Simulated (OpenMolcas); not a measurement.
**Single-point calculation, with input and output: GaBr (part 1 of 2)**

- system: GaBr, SMILES [Ga][Br]
- method: B2PLYP/aug-cc-pVTZ, RKS (OpenMolcas 26.06)

The geometry comes from this level: PBE0-D4/def2-TZVP.

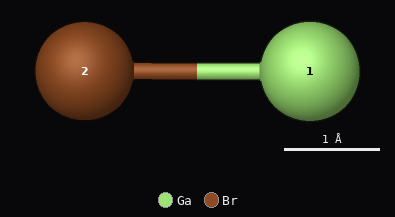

The input geometry (ball-and-stick view, seen on its broad side; atoms are numbered from 1 in the order of the input). Sticks mark near contacts.

### Input
```
>>> EXPORT MOLCAS_PRINT=2

&gateway
 baslib=$CurrDir
 coord=geom.xyz
 basis=aug-cc-pVTZ
 group=NoSym

&seward
 gridinput
 Grid=UltraFine
 End of Grid

&scf
 ksdft=B2PLYP_SCF
 thresholds=1e-10 1e-07 1e-07 1e-05
 prorbitals=1 2

&mbpt2
 frozen=18
```

### File geom.xyz
```
2

Ga     0.000000     0.000000     0.013830
Br     0.000000     0.000000     2.388120
```

Command:
```bash
export MOLCAS_MEM=1860
pymolcas test.inp > test.log
```

### What the program printed
```
--- Start Module: gateway ---

                                              &GATEWAY

                       available to each process: 1.9 GB of memory, 1 thread

 Basis Set     1 Label: GA.AUG-CC-PVTZ
 Basis set is read from library:.
 basistype.tbl is not found

 Basis Set     2 Label: BR.AUG-CC-PVTZ
 Basis set is read from library:.
 basistype.tbl is not found

++    Symmetry information:
      ---------------------

                    Character Table for C1

                             E
                    a        1  x, y, xy, Rz, z, xz, Ry, yz, Rx, I
--

++    Basis set information:
      ----------------------

      Basis set label: GA.AUG-CC-PVTZ.........

      Electronic valence basis set:
      ------------------
      Associated Effective Charge  31.000000 au
      Associated Actual Charge     31.000000 au
      Nuclear Model: Point charge

      Shell  nPrim  nBasis  Cartesian Spherical Contaminant
         s      21       7        X
         p      14       6        X
         d      10       4                 X
         f       2       2                 X

      Basis set label: BR.AUG-CC-PVTZ.........

      Electronic valence basis set:
      ------------------
      Associated Effective Charge  35.000000 au
      Associated Actual Charge     35.000000 au
      Nuclear Model: Point charge

      Shell  nPrim  nBasis  Cartesian Spherical Contaminant
         s      21       7        X
         p      14       6        X
         d      10       4                 X
         f       2       2                 X
--

++    Molecular structure info:
      -------------------------

                    ************************************************
                    **** Cartesian Coordinates / bohr, angstrom ****
                    ************************************************

     Center  Label                x              y              z                     x              y              z
        1      GA1              0.000000       0.000000       0.026135              0.000000       0.000000       0.013830
        2      BR2              0.000000       0.000000       4.512893              0.000000       0.000000       2.388120
--

            Nuclear Potential Energy            241.82272319 au

--- Stop Module: gateway /rc=_RC_ALL_IS_WELL_ ---

--- Start Module: seward ---

                                              &SEWARD

                       available to each process: 1.9 GB of memory, 1 thread

               SEWARD will generate:
                  Multipole Moment integrals up to order  2
                  Kinetic Energy integrals
                  Nuclear Attraction integrals (point charge)
                  One-Electron Hamiltonian integrals
                  Velocity integrals
                  Orbital angular momentum around (  0.0000   0.0000   2.4211 )
                  Velocity quadrupole around (  0.0000   0.0000   2.4211 )
                  Two-Electron Repulsion integrals

                   Integrals are discarded if absolute value <: 1.00E-14
                   Integral cutoff threshold is set to       <: 1.00E-16

            Nuclear Potential Energy            241.82272319 au

      Basis set specifications :
      Symmetry species         a
      Basis functions          118

--- Stop Module: seward /rc=_RC_ALL_IS_WELL_ ---
--- Module seward spent 5 seconds ---

--- Start Module: scf ---

                                                &SCF

                       available to each process: 1.9 GB of memory, 1 thread

 ###############################################################################
 ###     Minimized-density-differences option turned off!                    ###
 ###############################################################################
++    Input section:
      --------------

      Header of the integral files:

      Cartesian coordinates in angstrom:
      -----------------------------------------------------
      No.  Label        X            Y            Z
      -----------------------------------------------------
       1   GA1        0.00000000   0.00000000   0.01383000
       2   BR2        0.00000000   0.00000000   2.38812000
      -----------------------------------------------------
      Nuclear repulsion energy =  241.82272319
--

++    Orbital specifications:
      -----------------------

      Symmetry species               1
                                     a
      Frozen orbitals                0
      Occupied orbitals             33
      Secondary orbitals            85
      Deleted orbitals               0
      Total number of orbitals     118
      Number of basis functions    118
--

      Molecular charge                           0.000

      Numerical integration parameters
      --------------------------------
      Radial quadrature type:                         MHL
      Size of radial grid:                            99
      Lebedev angular grid:                           41
      Angular grid pruned with the crowding factor:  1.00E+10
                                 and fading factor:  1.00E+01
      Screening threshold for integral computation:   1.00E-11
      Radial quadrature accuracy:                     1.00E-25
      Maximum batch size:                             128
      AO values are stored on disk
      The same grid will be used for all iterations.

      DFT functional specifications
      -----------------------------
      Using Libxc version: 6.2.2
      Please cite the following reference:
      S. Lehtola, C. Steigemann, M. J.T. Oliveira, and M. A.L. Marques.,  SoftwareX 7, 1–5 (2018) doi:10.1016/j.softx.2017.11.002

      * Becke 88
        - A. D. Becke.,  Phys. Rev. A 38, 3098 (1988) doi:10.1103/PhysRevA.38.3098
      * Lee, Yang & Parr
        - C. Lee, W. Yang, and R. G. Parr.,  Phys. Rev. B 37, 785 (1988) doi:10.1103/PhysRevB.37.785
        - B. Miehlich, A. Savin, H. Stoll, and H. Preuss.,  Chem. Phys. Lett. 157, 200 (1989) doi:10.1016/0009-2614(89)87234-3

++    Optimization specifications:
      ----------------------------

      SCF Algorithm: Conventional
      D(i)-D(i-1) density differences are used
      Number of density matrices in core                 5
      Maximum number of NDDO SCF iterations            400
      Maximum number of HF SCF iterations              400
      Threshold for SCF energy change             1.00E-10
      Threshold for density matrix                1.00E-07
      Threshold for Fock matrix                   1.00E-07
      Threshold for linear dependence             1.00E-09
      Threshold at which DIIS is turned on        1.50E-01
      Maximum depth in the DIIS procedure                5
      Maximum depth in the BFGS Hessian update          30
      Threshold at which QNR/C2DIIS is turned on  7.50E-02
      Threshold for Norm(delta) (QNR/C2DIIS)      1.00E-05
      All orbitals punched on: SCFORB
--

      Input vectors read from INPORB
      Orbital file label: *Guess orbitals

++ Convergence information
                                   B2PLYP_SCF iterations: Energy and convergence statistics

Iter     Tot. B2PLYP_SCF One-elec.       Two-elec.     Energy      Max Dij or  Max Fij      DNorm      TNorm      AccCon     Time
         Energy          Energy          Energy        Change      Delta Norm                                                in Sec.

 The total and one-electron energies are shifted by a value of      4000. a.u.

   1  -498.161858432 -2833.455543899  2093.470962279   0.00E+00    1.17E-01*   1.26E+00*    1.22E+01   4.79E+02   None         1.
   2  -498.247047463 -2826.971762372  2086.901991720  -8.52E-02*   8.09E-02*   3.07E-02*    4.05E+00   4.78E+02   EDIIS        1.
   3  -498.253576590 -2831.856822882  2091.780523102  -6.53E-03*   1.91E-02*   1.13E-02*    1.46E+00   4.79E+02   c2DIIS       1.
   4  -498.262043968 -2829.524792831  2089.440025674  -8.47E-03*   1.33E-02*   1.64E-03*    3.08E-01   4.79E+02   QNRc2DIIS    1.
   5  -498.262082336 -2829.791250927  2089.706445401  -3.84E-05*   5.25E-03*   1.53E-03*    1.63E-01   4.79E+02   QNRc2DIIS    1.
   6  -498.262155807 -2829.669283048  2089.584404052  -7.35E-05*   1.18E-03*   1.71E-04*    7.93E-02   4.79E+02   QNRc2DIIS    1.
   7  -498.262156615 -2829.657230011  2089.572350207  -8.08E-07*   2.64E-04*   8.03E-05*    1.21E-02   4.79E+02   QNRc2DIIS    1.
   8  -498.262156749 -2829.664836814  2089.579956876  -1.34E-07*   4.12E-05*   1.60E-05*    3.53E-03   4.79E+02   QNRc2DIIS    1.
   9  -498.262156751 -2829.662259377  2089.577379438  -2.08E-09*   1.14E-05*   1.22E-05*    6.56E-04   4.79E+02   QNRc2DIIS    1.
  10  -498.262156752 -2829.663293574  2089.578413634  -6.60E-10*   2.78E-06    7.20E-07*    2.61E-04   4.79E+02   QNRc2DIIS    1.
  11  -498.262156752 -2829.663201110  2089.578321169  -2.73E-12    9.47E-07    5.84E-07*    5.93E-05   4.79E+02   QNRc2DIIS    1.
  12  -498.262156752 -2829.663242776  2089.578362836  -6.37E-12    8.79E-08    4.41E-08     2.86E-05   4.79E+02   QNRc2DIIS    1.

       Convergence after  12 Iterations
--

 *****************************************************************************************************************************
 *                                             SCF/KS-DFT Program, Final results                                             *
 *                                                       Final Results                                                       *
 *****************************************************************************************************************************

::    Total KS-DFT energy                           -4498.2621567516
      One-electron energy                           -6829.6632427764
      Two-electron energy                            2089.5783628359
      Nuclear repulsion energy                        241.8227231889
      Kinetic energy (interpolated)                  4493.8452807975
      Virial theorem                                    1.0009828723
      Total spin, S(S+1)                                0.0000000000
      Total spin, S                                     0.0000000000
      Max non-diagonal density matrix element           0.0000000666
      Max non-diagonal Fock matrix element              0.0000000154

      All orbitals with orbital energies smaller than  E(LUMO)+0.5 are printed

++    Molecular orbitals:
      -------------------

      Title: RKS-DFT orbitals

      Molecular orbitals for symmetry species 1: a

      Basis set list:
        1 GA1    1s                 25 GA1    2pz                49 GA1    4f2-               73 BR2    2py                97 BR2    3d1+
        2 GA1    1s                 26 GA1    3d2-               50 GA1    4f1-               74 BR2    2py                98 BR2    3d1+
        3 GA1    1s                 27 GA1    3d2-               51 GA1    4f1-               75 BR2    2py                99 BR2    3d1+
        4 GA1    1s                 28 GA1    3d2-               52 GA1    4f0                76 BR2    2py               100 BR2    3d1+
        5 GA1    1s                 29 GA1    3d2-               53 GA1    4f0                77 BR2    2py               101 BR2    3d2+
        6 GA1    1s                 30 GA1    3d1-               54 GA1    4f1+               78 BR2    2py               102 BR2    3d2+
        7 GA1    1s                 31 GA1    3d1-               55 GA1    4f1+               79 BR2    2pz               103 BR2    3d2+
        8 GA1    2px                32 GA1    3d1-               56 GA1    4f2+               80 BR2    2pz               104 BR2    3d2+
        9 GA1    2px                33 GA1    3d1-               57 GA1    4f2+               81 BR2    2pz               105 BR2    4f3-
       10 GA1    2px                34 GA1    3d0                58 GA1    4f3+               82 BR2    2pz               106 BR2    4f3-
       11 GA1    2px                35 GA1    3d0                59 GA1    4f3+               83 BR2    2pz               107 BR2    4f2-
       12 GA1    2px                36 GA1    3d0                60 BR2    1s                 84 BR2    2pz               108 BR2    4f2-
       13 GA1    2px                37 GA1    3d0                61 BR2    1s                 85 BR2    3d2-              109 BR2    4f1-
       14 GA1    2py                38 GA1    3d1+               62 BR2    1s                 86 BR2    3d2-              110 BR2    4f1-
       15 GA1    2py                39 GA1    3d1+               63 BR2    1s                 87 BR2    3d2-              111 BR2    4f0
       16 GA1    2py                40 GA1    3d1+               64 BR2    1s                 88 BR2    3d2-              112 BR2    4f0
       17 GA1    2py                41 GA1    3d1+               65 BR2    1s                 89 BR2    3d1-              113 BR2    4f1+
       18 GA1    2py                42 GA1    3d2+               66 BR2    1s                 90 BR2    3d1-              114 BR2    4f1+
       19 GA1    2py                43 GA1    3d2+               67 BR2    2px                91 BR2    3d1-              115 BR2    4f2+
       20 GA1    2pz                44 GA1    3d2+               68 BR2    2px                92 BR2    3d1-              116 BR2    4f2+
       21 GA1    2pz                45 GA1    3d2+               69 BR2    2px                93 BR2    3d0               117 BR2    4f3+
       22 GA1    2pz                46 GA1    4f3-               70 BR2    2px                94 BR2    3d0               118 BR2    4f3+
       23 GA1    2pz                47 GA1    4f3-               71 BR2    2px                95 BR2    3d0
       24 GA1    2pz                48 GA1    4f2-               72 BR2    2px                96 BR2    3d0

  Index Energy  Occupation Coefficients ...

    1 -485.8302    2.0000         60 BR2    1s     ( 1.000),

    2 -375.2129    2.0000          1 GA1    1s     ( 1.000),

    3  -63.5814    2.0000         61 BR2    1s     ( 1.002),

    4  -57.2036    2.0000         79 BR2    2pz    ( 1.000),
```

The OpenMolcas run behind this (2 atoms in its input) took 17 s of wall time on one thread of Intel Xeon 6975P-C (Granite Rapids). The host was shared with other jobs.
